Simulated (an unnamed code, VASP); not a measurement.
## Cross-check of YN between VASP and the unnamed code

One calculation is typed for both programs; each brings its own data sets and cutoff. How far apart do they land?

Calculated with the unnamed code; plane waves, with VASP 6.6.1 beside it; single point at PBEsol.

## (1) Starting point

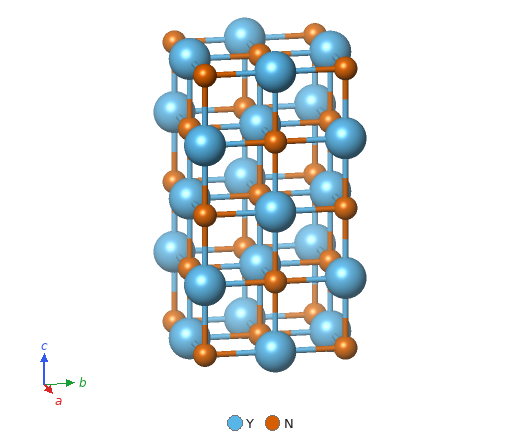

Start, viewed slightly off an axis; yttrium blue, nitrogen orange. 1×1×2 cells are drawn. This picture shows the conventional cell, with its axes. Some periodic images of atoms are drawn too.

## (2) the unnamed code: single point, PBEsol

The unnamed code runs on its default PAW (the set named soft_2) files.

A single point gives forces, pressure and levels at one fixed geometry, so differences don't come from the geometry; what else differs is listed under the comparison.

input.yaml

```yaml
crystal:
  lattice:
    - [0.0, 2.44675, 2.44675]
    - [2.44675, 0.0, 2.44675]
    - [2.44675, 2.44675, 0.0]
  atoms:
    - { symbol: "Y", position: [0.5, 0.5, 0.5] }
    - { symbol: "N", position: [0.0, 0.0, 0.0] }
hamiltonian:
  xc: pbesol
  pseudopotentials: { kind: paw }
kpoints:
  mp_grid: { grid: [8, 8, 8] }
scf:
  occupations: { method: gaussian, width: 0.05 }
  n_extra_bands: 4
output:
  forces: true
  stress: true
  eigenvalues: true
```

Launch:

```
> dft run input.yaml --threads 2 --pin off --max-ram 4608MiB --backend cpu --events-out ev --progress --plain --runs-dir out
```

Numbers of over 12 decimals in the logs are rounded to 6 here.

Log:

```text
scf.n_extra_bands = 4 over 8 filled bands (N_el = 16.0): the run solves 12 bands
Engine: dft, aarch64-unknown-linux-gnu
Pseudopotentials: kind: paw
Pseudopotential: Y, paw, valence charge 11, recommended cutoff 420 eV (normal), Y.paw
Pseudopotential: N, paw, valence charge 5, recommended cutoff 420 eV (normal), N.paw
Functional definition: PBEsol
  exchange = pbesol_x
  correlation = pbesol_c
Crystal: 2 atoms, lattice volume = 29.295 Å³
Basis set: ecut = 420 eV, 537 PW (Γ), exchange–correlation on 48×48×48 points (8 copies of the dense FFT grid, shifted against one another)
Bands: 12, of which v1, the nominal top of the filled ones, is band 8 counted from 1 (7 counted from 0)
Symmetry: 48 space group operations
Space group: Fm-3m (ITA 225), of the structure as read, at distance tolerance 3.1e-5 Å
k-points: 29 of 512
Non-local potential: Y, projectors of the file, l = 0: 3, l = 1: 2, l = 2: 2, l = 3: 1
Non-local potential: N, projectors of the file, l = 0: 2, l = 1: 2, l = 2: 1
PAW form: soft (Blöchl's): semilocal exchange-correlation on the pseudo side does not see the compensation charge
PAW frozen core: Y, regenerated for the run's functional, and the local potential with it (the file was generated under x = pbe(κ = 0.804, μ = 0.219515), c = pbe(β = 0.066725))
PAW frozen core: N, regenerated for the run's functional, and the local potential with it (the file was generated under x = pbe(κ = 0.804, μ = 0.219515), c = pbe(β = 0.066725))
PAW one-centre angular grid: Y, 590 points (default); XC on 64 Gauss nodes
PAW one-centre angular grid: N, 110 points (default); XC on 64 Gauss nodes
Initial density: superposition of atomic densities (neutral atoms: chi_scale 0, normalization atom), corrected by the library's trained network
Initial wavefunctions: pseudopotential atomic-orbital guess
Functional: x = pbesol(κ = 0.804, μ = 0.123457), c = pbesol(β = 0.046)
SCF iter   1: F=—  HF=-4177.245700 eV  |F-HF|=—  |Δ(HF+E_count)|=         —  Δρ=1.44e-2  dr2=7.23e-2  ethr=1.77e-3  ⟨swp⟩=5.4  Hψ=1823  notcnv=0
preconditioner: auto → none  [insulator: Δε(μ)=0.079 eV  Ē_g=16.869 eV  σ=0.050 eV  W_gap=0.74  n_scr=8 (ndim 8)  ℏωp=25.7 eV  f_vac=0.000  D(μ)=0.14/eV (n_scr^D=0)  ε∞_Penn≈3.3]
SCF iter   2: F=—  HF=-4177.232034 eV  |F-HF|=—  |Δ(HF+E_count)|=   1.37e-2  Δρ=2.84e-3  dr2=3.25e-3  ethr=4.52e-4  ⟨swp⟩=1.9  Hψ=629  notcnv=0
SCF iter   3: F=—  HF=-4177.231458 eV  |F-HF|=—  |Δ(HF+E_count)|=   5.76e-4  Δρ=5.69e-4  dr2=7.18e-5  ethr=2.03e-5  ⟨swp⟩=2.0  Hψ=416  notcnv=0
SCF iter   4: F=—  HF=-4177.231463 eV  |F-HF|=—  |Δ(HF+E_count)|=   5.02e-6  Δρ=9.71e-5  dr2=1.59e-6  ethr=4.49e-7  ⟨swp⟩=2.3  Hψ=467  notcnv=0
iter 5 did not close the SCF: its close was put off for the readings that it lacked (scf_convergence_deferred on its scf_iter line)
SCF iter   5: F=-4177.231464 eV  HF=-4177.231464 eV  |F-HF|=7.65e-10  |Δ(HF+E_count)|=   1.02e-6  Δρ=1.04e-5  dr2=3.06e-8  ethr=9.94e-9  ⟨swp⟩=2.6  Hψ=564  notcnv=0
SCF iter   6: F=-4177.231464 eV  HF=-4177.231464 eV  |F-HF|=9.46e-11  |Δ(HF+E_count)|=   8.72e-9  Δρ=7.33e-7  dr2=1.42e-10  ethr=1.91e-10  ⟨swp⟩=2.0  Hψ=1076  notcnv=0
SCF 1 converged in 6 iterations: F = -4177.231464 eV  dr2 = 1.42e-10
  greatest PAW one-centre occupation: 0.993 electrons in one spin orbital (limit 2), on the Y atom at site 0 (counted from 0), in its partial waves of l = 0
SCF converged after 6 iterations
Free energy (F): -4177.231464 eV
Harris-Foulkes:  -4177.231464 eV  (|F-HF|=9.46e-11)
Internal energy: -4177.231371 eV  (E = F + TS)
E sigma→0 (E₀):  -4177.231418 eV
Entropy (-TS):   -0.000093 eV (-0.046 meV/atom)
Fermi energy:    11.842743 eV
--- Per-component energies (eV) ---
  E_band       = -52.109419
  E_kinetic    = 436.088293
  E_local      = -605.540940  (includes V_loc(G=0)·N_el)
  E_nonlocal   = 96.425297
  E_hartree    = 185.405411
  E_xc         = -233.192410
  E_vxc        = -276.776107  (∫ρ·V_xc dr)
  E_paw        = -2895.352432  (= ΣΔE_a)
  E_vpaw       = -73.116883  (= ΣTr[D̂ρ^β])
  E_aug_tail   = 0.000093  (compensation charges beyond the density's cutoff)
  E_ewald      = -1161.241556
  E_core_change = 0.176872  (= ΣΔE_core)
  E_smearing   = -0.000093  (= −TS)
  E_closure    = 0.000000  (closes the sum)
  Σ components = -4177.231464   (vs F -4177.231464, Δ=0.00e0)
--- Forces (eV/Å), atoms counted from 1 ---
  atom   1  Y      0.00000000     0.00000000    -0.00000000
  atom   2  N     -0.00000000     0.00000000     0.00000000
  max |Σ_I F_I| component: 1.33e-29 eV/Å
--- Stress (GPa, compression-positive) ---
       -3.686202       0.000000      -0.000000
        0.000000      -3.686202       0.000000
       -0.000000       0.000000      -3.686202
  P = ⅓ Tr σ = -3.6862 GPa (-36.862 kbar)
--- Band table (eV; the first three rows and the last of 29) ---
  k-point 0: bands = [... 4 lower, -1.0494, 11.7863, 11.7863, 11.7863, 14.8755, 14.8755, 14.8755, 15.8426]
  k-point 1: bands = [... 4 lower, -0.7823, 10.8646, 11.2819, 11.2819, 14.9833, 15.2535, 15.2535, 16.7083]
  k-point 2: bands = [... 4 lower, -0.1579, 9.3288, 10.4066, 10.4066, 15.3924, 16.2238, 16.2238, 18.2436]
  k-point 28: bands = [... 4 lower, -0.1227, 9.6207, 10.2203, 10.2203, 15.7438, 15.7438, 19.0821, 19.7191]
```

Wall time 0.98 s (2 threads of Arm Neoverse N1, shared host); peak memory 0.26 GiB; 1.5 s of CPU time.

Reading the cycles: dr2 is the Hartree energy of the density residual (eV), the measure of convergence; HF is the Harris–Foulkes estimate of the energy, which meets the free energy F at convergence.

The run ends at a pressure of -3.69 GPa.

## (3) VASP: single point, PBEsol

The same cell, functional, mesh and smearing now go to VASP, with its own data sets and cutoff.

Lines of VASP's logs that name or quote its potential files are left out.

INCAR

```
SYSTEM = YN
PREC = Accurate
ENCUT = 520
EDIFF = 1E-05
NELM = 100
ISMEAR = 0
SIGMA = 0.05
LREAL = .FALSE.
ALGO = Normal
GGA = PS
NBANDS = 14
LASPH = .TRUE.
LORBIT = 11
LWAVE = .FALSE.
LCHARG = .FALSE.
KPAR = 4
```

POSCAR

```
YN
1.0
    0.0000000000      2.4467500000      2.4467500000
    2.4467500000      0.0000000000      2.4467500000
    2.4467500000      2.4467500000      0.0000000000
Y N
1 1
Direct
    0.5000000000      0.5000000000      0.5000000000
    0.0000000000      0.0000000000      0.0000000000
```

KPOINTS

```
Automatic mesh
0
Gamma
8 8 8
0 0 0
```

PAW data sets: Y_sv and N (PBE family, release 64).

Launch:

```
> mpirun -np 4 vasp_std
```

Log:

```text
[banner, memory and clock lines left out]
running    4 mpi-ranks, on    1 nodes
 distrk:  each k-point on    1 cores,    4 groups
 distr:  one band on    1 cores,    1 groups

 POSCAR found type information on POSCAR Y N
 POSCAR found :  2 types and       2 ions
|                                                                             |
|               ----> ADVICE to this user running VASP <----                  |
|                                                                             |
|     You enforced a specific xc type in the INCAR file but a different       |
|     [... a line on the potential file left out ...]
|     I HOPE YOU KNOW WHAT YOU ARE DOING!                                     |
|                                                                             |

 LDA part: xc-table for (Slater+PW92), standard interpolation
 POSCAR, INCAR and KPOINTS ok, starting setup
 FFT: planning ... GRIDC
 FFT: planning ... GRID_SOFT
 FFT: planning ... GRID
 WAVECAR not read
 entering main loop
       N       E                     dE             d eps       ncg     rms          rms(c)
DAV:   1     0.517621754252E+02    0.51762E+02   -0.81453E+03   812   0.114E+03
DAV:   2    -0.187294620075E+02   -0.70492E+02   -0.64866E+02  1124   0.240E+02
DAV:   3    -0.223714708056E+02   -0.36420E+01   -0.36208E+01  1014   0.463E+01
DAV:   4    -0.225071761768E+02   -0.13571E+00   -0.13562E+00  1068   0.691E+00
DAV:   5    -0.225089744897E+02   -0.17983E-02   -0.17982E-02   984   0.716E-01    0.317E+01
DAV:   6    -0.193603385852E+02    0.31486E+01   -0.89922E+00   914   0.249E+01    0.335E+01
DAV:   7    -0.191612553287E+02    0.19908E+00   -0.85690E-01   978   0.685E+00    0.239E+01
DAV:   8    -0.191366141513E+02    0.24641E-01   -0.32031E-01  1040   0.470E+00    0.818E+00
DAV:   9    -0.191203701488E+02    0.16244E-01   -0.33342E-02   854   0.169E+00    0.112E+00
DAV:  10    -0.191207084600E+02   -0.33831E-03   -0.18195E-03  1076   0.364E-01    0.645E-01
DAV:  11    -0.191207608601E+02   -0.52400E-04   -0.21478E-04   878   0.139E-01    0.179E-01
DAV:  12    -0.191207539486E+02    0.69115E-05   -0.33379E-05   936   0.447E-02
   1 F= -.19120754E+02 E0= -.19120704E+02  d E =-.100889E-03
```

Hardware: 4 MPI ranks of Intel Xeon 6975P-C (Granite Rapids), shared host.

OUTCAR, selected parts (step 3):

```text
ion  position               nearest neighbor table
   1  0.500  0.500  0.500-   2 2.45   2 2.45   2 2.45   2 2.45   2 2.45   2 2.45
   2  0.000  0.000  0.000-   1 2.45   1 2.45   1 2.45   1 2.45   1 2.45   1 2.45

  LATTYP: Found a face centered cubic cell.
 ALAT       =     4.8935000000

 Subroutine GETGRP returns: Found 48 space group operations
 (whereof 48 operations were pure point group operations)

The static configuration has the point symmetry O_h .

 Found     29 irreducible k-points:

   k-points           NKPTS =     29   k-points in BZ     NKDIM =     29   number of bands    NBANDS=     14

   dimension x,y,z NGX =    28 NGY =   28 NGZ =   28
   dimension x,y,z NGXF=    56 NGYF=   56 NGZF=   56

   ENCUT  =  520.0 eV  38.22 Ry    6.18 a.u.   6.43  6.43  6.43*2*pi/ulx,y,z

   NELECT =      16.0000    total number of electrons

 k-points in reciprocal lattice and weights: Automatic mesh
   0.00000000  0.00000000  0.00000000       0.002
   0.12500000  0.00000000  0.00000000       0.016
   0.25000000  0.00000000  0.00000000       0.016
   0.37500000  0.00000000  0.00000000       0.016
   0.50000000  0.00000000  0.00000000       0.008
   0.12500000  0.12500000  0.00000000       0.012
   0.25000000  0.12500000  0.00000000       0.047
   0.37500000  0.12500000  0.00000000       0.047
   0.50000000  0.12500000  0.00000000       0.047
[...]
-0.37500000  0.50000000  0.12500000       0.023
  -0.25000000  0.50000000  0.25000000       0.012

 average (electrostatic) potential at core
       1 -34.4458       2 -62.7993

 E-fermi :   4.0483

 k-point     1 :       0.0000    0.0000    0.0000
  band No.  band energies     occupation
    ...
      4     -16.3861      2.00000
      5      -8.8651      2.00000
      6       3.9938      1.87660
      7       3.9938      1.87660
      8       3.9938      1.87660
      9       7.0787      0.00000
     10       7.0787      0.00000
     11       7.0787      0.00000
     12       8.0375      0.00000
     13       9.0791      0.00000
    ...

 k-point     2 :       0.1250    0.0000    0.0000
  band No.  band energies     occupation
    ...
      4     -16.3988      2.00000
      5      -8.5948      2.00000
      6       3.0693      2.00000
      7       3.4900      2.00000
      8       3.4900      2.00000
      9       7.1858      0.00000
     10       7.4565      0.00000
     11       7.4565      0.00000
     12       8.9068      0.00000
     13       9.8457      0.00000
    ...

 k-point     3 :       0.2500    0.0000    0.0000
  band No.  band energies     occupation
    ...
      4     -16.4291      2.00000
      5      -7.9624      2.00000
      6       1.5288      2.00000
      7       2.6151      2.00000
      8       2.6151      2.00000
      9       7.5949      0.00000
     10       8.4267      0.00000
     11       8.4267      0.00000
     12      10.4482      0.00000
     13      11.5176      0.00000
    ...

  Total       -0.6948651     -0.6948651     -0.6948651     -0.0000000      0.0000000      0.0000000
  in kB      -38.0025118    -38.0025118    -38.0025118     -0.0000000      0.0000000      0.0000000
  external PRESSURE =     -38.0025118 kB  Pullay stress =       0.0000000 kB

  energy-cutoff  :      520.00
  volume of cell :       29.30
      direct lattice vectors                 reciprocal lattice vectors
     0.000000000  2.446750000  2.446750000    -0.204352713  0.204352713  0.204352713
     2.446750000  0.000000000  2.446750000     0.204352713 -0.204352713  0.204352713
     2.446750000  2.446750000  0.000000000     0.204352713  0.204352713 -0.204352713

 POSITION                                       TOTAL-FORCE (eV/Angst)
 -----------------------------------------------------------------------------------
      2.44675      2.44675      2.44675         0.000000     -0.000000      0.000000
      0.00000      0.00000      0.00000        -0.000000      0.000000     -0.000000
 -----------------------------------------------------------------------------------
    total drift:                                0.000000      0.000000      0.000000

  FREE ENERGIE OF THE ION-ELECTRON SYSTEM (eV)
  ---------------------------------------------------
  free  energy   TOTEN  =       -19.1207539486 eV

  energy  without entropy=      -19.1206530599  energy(sigma->0) =      -19.12070350

 total charge
# of ion       s       p       d       f       tot
--------------------------------------------------
    1        2.195   6.539   1.070   0.093   9.897
    2        1.238   2.395   0.000   0.000   3.633
--------------------------------------------------
tot          3.433   8.934   1.070   0.093  13.530

[... 3 further parts left out ...]
```

The run ends at a pressure of -3.80 GPa.

## (4) Side by side

Known differences besides the PAW data sets themselves: the cutoff is 420 eV in the unnamed code and 520 eV in VASP; the unnamed code makes its cores anew for this functional, VASP keeps those of its PBE data sets. Total energies have different zeros and are not compared.

Compared:

```csv
quantity,unnamed code,VASP,difference
pressure (GPa),-3.69,-3.80,+0.11
gap on the k mesh (eV),0.113,0.109,+0.004
```

The unnamed code's pressure holds a Pulay correction of 0.30 GPa; VASP's holds none.

## (5) What moves the difference

An all-electron run, which needs no data sets, serves as referee.

```csv
run,difference in gap on the k mesh (eV)
as above,0.0039
The unnamed code's all-electron LAPW method,0.0025
```

The further unnamed-code run took 6.5 s on 2 threads of Arm Neoverse N1, shared host.

## (6) Summary of results

- difference in gap on the k mesh (single point, PBEsol): 0.0039 eV

**Reading.** The difference in gap on the k mesh is 0.0039 eV (single point, PBEsol), within the 0.08 eV picked in this series as the mark of a large difference. For single point, PBEsol: the unnamed code's all-electron LAPW method cuts the difference in gap on the k mesh from 0.0039 to 0.0025 eV; whether that points to the cause isn't shown, since only the unnamed code's side was varied. The all-electron run, which needs no data set, lies 0.0025 eV from VASP and 0.0014 eV from the unnamed code's PAW result, so it sides with the unnamed code. How closely two codes agree says nothing of how well the functional describes the real material.

[Lines on the potential files, build, host, timing and source positions are cut from VASP's logs without a mark.]

[Logs are printed without paths, hosts, clocks, repeated set-up lines and the standing remarks that a program may print on its own settings, such as how far it seeks lower states.]

[Hosts, paths, dates, database ids (printed as entryN), source tags and the programs' standing remarks are cut or masked in the printed files.]
